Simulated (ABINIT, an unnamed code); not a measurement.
# Quasiparticle gap of HgS (P3_221) in ABINIT, part 3 of 3

Aim: the G0W0 gap of HgS (P3_221) on PBE, step by step.

ABINIT 10.8.3; PBE and many-body steps on it, plane waves. Known limits of the many-body steps: not at the basis limit; no spin-orbit coupling; coarse k mesh.

So far. Step 4 (Empty states on the mesh, 3×3×2 mesh, 360 bands): On this mesh the gap is 1.682 eV. Step 5 (Screening, 3×3×2 mesh, 328 bands, screening to 174.2 eV): Local fields lower ε∞ by 19 %. On a Γ-centred mesh this coarse the value itself is usually too large, while a short band sum pulls it down.

## 6. Self-energy, 3×3×2 mesh, 328 bands, screening to 174.2 eV

The self-energy is evaluated for the states that the input lists, and the levels follow from it, in one-shot runs by the linearised quasiparticle equation.

This step: G0W0 on PBE, plane waves, norm-conserving pseudopotentials.

The input, run.abi:

```
acell 3*1.0 Angstrom
rprim 
  4.430708136521 0.000000000020 0.000000000000
  -2.215354068278 3.837105802972 0.000000000000
  0.000000000000 0.000000000000 9.745591000000
ntypat 2
znucl 80 16
natom 6
typat 1 1 1 2 2 2
xred 
  0.241550000000 -0.000000000000 0.666666666667
  0.758450000000 0.758450000000 -0.000000000000
  0.000000000000 0.241550000000 0.333333333333
  0.543488000000 -0.000000000000 0.166666666667
  0.456512000000 0.456512000000 0.500000000000
  0.000000000000 0.543488000000 0.833333333333
pp_dirpath "pseudos"
pseudos "Hg.upf, S.upf"
ecut 29
ngkpt 3 3 2
nshiftk 1
shiftk 0 0 0
kptopt 1
chksymbreak 0
istwfk *1
occopt 1
irdwfk 1
optdriver 4
nband 328
gwcalctyp 0
ecutsigx 29
symsigma 1
nkptgw 2
kptgw 
  0.0000000000 0.0000000000 0.5000000000
  0.0000000000 0.0000000000 0.0000000000
bdgw 
  38 41
  38 42
ecuteps 6.4
irdscr 1
ppmodel 1
indata_prefix "in"
outdata_prefix "out"
tmpdata_prefix "tmp"
```

The run is started by

```sh
$ OMP_NUM_THREADS=1 mpirun -n 8 abinit run.abi > log
```

Numbers of over 12 decimals in the logs are rounded to 6 here.

Log:

```text
.Version 10.8.3 of ABINIT. v10.8.2 released Aug 2026.

 Symmetries : space group P3_2 2 1 (#154); Bravais hP (primitive hexag.)
[... echo of the input left out ...]
== DATASET  1 ==================================================================
-   mpi_nproc: 8, omp_nthreads: 1 (-1 if OMP is not activated)

--- !DatasetInfo
iteration_state: {dtset: 1, }
dimensions: {natom: 6, nkpt: 6, mband: 328, nsppol: 1, nspinor: 1, nspden: 1, mpw: 8400, }
cutoff_energies: {ecut:  29.0, pawecutdg:  -1.0, }
electrons: {nelect:   7.80000000E+01, charge:   0.00000000E+00, occopt:   1.00000000E+00, tsmear:   1.00000000E-02, }

 SIGMA: Calculation of the GW corrections

 Based on a program developped by R.W. Godby, V. Olevano, G. Onida, and L. Reining.
 Incorporated in ABINIT by V. Olevano, G.-M. Rignanese, and M. Torrent.
.Using double precision arithmetic ; gwpc =  8

[... cell and pseudopotentials left out ...]
--------------------------------------------------------------------------------

 ==== K-mesh for the wavefunctions ====
 Number of points in the irreducible wedge :     6
[... list of points left out ...]
 Together with  6 symmetry operations and time-reversal symmetry
 yields    18 points in the full Brillouin Zone.

 ==== Q-mesh for screening function ====
 Number of points in the irreducible wedge :     6
[... list of points left out ...]
 Together with  6 symmetry operations and time-reversal symmetry
 yields    18 points in the full Brillouin Zone.

 vcoul_init : cutoff-mode = AUXILIARY_FUNCTION
 q-points for optical limit:   1
     1)      0.000010    0.000020    0.000030
 setmesh: FFT mesh size selected  =    36x   36x   90
          total number of points  =       116640

 Number of electrons calculated from density =   78.0000; Expected =   78.0000
 average of density, n =  0.069761
 r_s =    1.5070
 omega_plasma =   25.4778 [eV]

 === KS Band Gaps ===
  >>>> For spin  1
   Minimum direct gap =   1.6939 [eV], located at k-point      :   0.0000  0.0000  0.0000
   Fundamental gap    =   1.6820 [eV], Top of valence bands at :   0.0000  0.0000  0.5000
                                       Bottom of conduction at :   0.0000  0.0000  0.0000
 SIGMA fundamental parameters:
 PLASMON POLE MODEL  1
 number of plane-waves for SigmaX                 8355
 number of plane-waves for SigmaC and W            897
 number of plane-waves for wavefunctions          8355
 number of bands                                   328
 number of independent spin polarizations            1
 number of spinorial components                      1
 number of k-points in IBZ                           6
 number of q-points in IBZ                           6
 number of symmetry operations                       6
 number of k-points in BZ                           18
 number of q-points in BZ                           18
 number of frequencies for dSigma/dE                 9
 frequency step for dSigma/dE [eV]                0.25
 number of omega for Sigma on real axis              0
 max omega for Sigma on real axis  [eV]           0.00
 zcut for avoiding poles [eV]                     0.10

 EPSILON^-1 parameters (SCR file):
 dimension of the eps^-1 matrix on file            897
 dimension of the eps^-1 matrix used               897
 number of plane-waves for wavefunctions          8355
 number of bands                                   328
 number of q-points in IBZ                           6
 number of frequencies                               2
 number of real frequencies                          1
 number of imag frequencies                          1

 matrix elements of self-energy operator (all in [eV])

 Perturbative Calculation

--- !SelfEnergy_ee
iteration_state: {dtset: 1, }
kpoint     : [   0.000,    0.000,    0.500, ]
spin       : 1
KS_gap     :    2.460
QP_gap     :    3.586
Delta_QP_KS:    1.126
data: !SigmaeeData |
     Band     E0 <VxcDFT>   SigX SigC(E0)      Z dSigC/dE  Sig(E)    E-E0       E
       38   3.629 -14.222 -17.148   2.186   0.779  -0.283 -14.799  -0.577   3.053
       39   3.629 -14.222 -17.148   2.186   0.779  -0.283 -14.799  -0.577   3.053
       40   6.089 -13.891 -10.136  -3.068   0.800  -0.249 -13.341   0.550   6.639
       41   6.089 -13.891 -10.136  -3.068   0.800  -0.249 -13.341   0.550   6.639

--- !SelfEnergy_ee
iteration_state: {dtset: 1, }
kpoint     : [   0.000,    0.000,    0.000, ]
spin       : 1
KS_gap     :    1.694
QP_gap     :    2.772
Delta_QP_KS:    1.079
data: !SigmaeeData |
     Band     E0 <VxcDFT>   SigX SigC(E0)      Z dSigC/dE  Sig(E)    E-E0       E
       38   3.618 -14.136 -17.051   2.176   0.779  -0.284 -14.712  -0.575   3.042
       39   3.618 -14.136 -17.051   2.176   0.779  -0.284 -14.712  -0.575   3.042
       40   5.311 -14.417 -11.225  -2.564   0.801  -0.248 -13.914   0.503   5.815
       41   7.068 -11.664  -7.638  -3.478   0.811  -0.233 -11.219   0.445   7.513
       42   7.068 -11.664  -7.638  -3.478   0.811  -0.233 -11.219   0.445   7.513

== END DATASET(S) ==============================================================
================================================================================

 -outvars: echo values of variables after computation  --------
           etotal      0.0000000000E+00
            nband         328
             nkpt           6
          spgroup         154
 [... the other variables as echoed above ...]

 Calculation completed.
```

This step gave:

| Item | Value |
| --- | --- |
| G0W0 gap on the points computed | 2.762 eV |
| starting gap on the mesh | 1.682 eV |
| k of the valence top | 0, 0, 0.5 |
| k of the conduction bottom | 0, 0, 0 |
| Z at the valence top | 0.779 |
| Z at the conduction bottom | 0.801 |
| least direct G0W0 gap on the computed points | 2.773 eV |

The gap on the mesh goes from 1.68 eV to 2.76 eV, a correction of +1.08 eV.

Limits: finite bands, cutoff and mesh; no spin-orbit coupling; coarse k mesh. v1 is the top filled band, c1 the lowest empty one. Levels before and after the correction, in eV, zero at the valence-band top of each column:

|  | conduction bottom | valence top |
| --- | --- | --- |
| Kohn-Sham | 1.68 | 0.00 |
| G0W0 | 2.76 | 0.00 |

|  | level | energy (eV) |
| --- | --- | --- |
| Kohn-Sham | (0 0 0.5) v2-v1 | 0.000 |
| Kohn-Sham | (0 0 0.5) c1-c2 | 2.460 |
| Kohn-Sham | Γ v2-v1 | -0.012 |
| Kohn-Sham | Γ c1 | 1.682 |
| Kohn-Sham | Γ c2-c3 | 3.438 |
| G0W0 | (0 0 0.5) v2-v1 | 0.000 |
| G0W0 | (0 0 0.5) c1-c2 | 3.586 |
| G0W0 | Γ v2-v1 | -0.011 |
| G0W0 | Γ c1 | 2.762 |
| G0W0 | Γ c2-c3 | 4.460 |

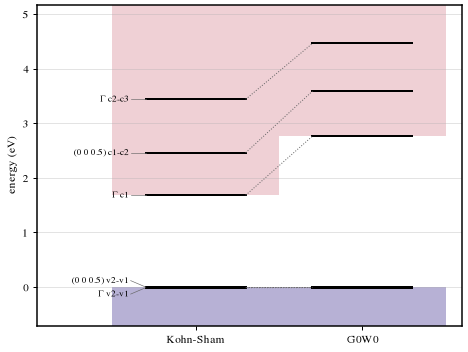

Levels before and after the correction. Shaded: valence and conduction bands.

## 8. Results

```
PBE gap              : 1.67 eV, indirect (only 26 meV under the direct gap)
G0W0 gap on the mesh : 2.76 eV
GW settings          : 3×3×2 mesh, 328 bands, screening to 174.2 eV, Godby-Needs plasmon pole
known limits         : not at the basis limit; no spin-orbit coupling; coarse k mesh
```

**Reading.** G0W0 moves the gap on the mesh from 1.68 eV to 2.76 eV (+1.08 eV), with Z of 0.78 and 0.80 at the edges. Local fields lower the RPA ε∞ on this mesh from 7.81 to 6.33; a Γ-centred mesh this coarse tends to raise both, most where the direct gap is narrow, while a short band sum lowers them. Only 2 of the mesh's irreducible points were corrected, so a valley elsewhere could overtake. The dearest step here is «screening». Bands and cutoff are finite, so the gap is not at the basis limit. The miss can reach some tenths of an eV and take either sign; the mesh is an error of its own. In the G0W0 run levels were corrected at 2 k points alone, so a gap called «on the mesh» is the least over those, and an edge elsewhere would be missed. The 3×3×2 mesh is coarse for this cell, which bears on the long-range parts of exchange and screening. The many-body steps are scalar-relativistic: spin-orbit coupling is not in them.

[Paths, hosts, dates, memory and timing lines, banners, echoed tables and standing remarks are left out of the program output.]

[Logs are printed without paths, hosts, clocks, repeated set-up lines and the standing remarks that a program may print on its own settings, such as how far it seeks lower states.]

[Runs of the session that timed out or met a known fault of the program may be left out.]

[Hosts, paths, dates, database ids (printed as entryN), source tags and the programs' standing remarks are cut or masked in the printed files.]

[G0W0 gaps are taken among the corrected bands and points alone; a level outside them can change the order at an edge.]

[Where the unnamed code stands beside ABINIT at settings called matched, ABINIT's density can come from a denser mesh and the files from another edition; pairs whose starting gaps differed by over 0.03 eV were left out, so agreement reads better than it is.]
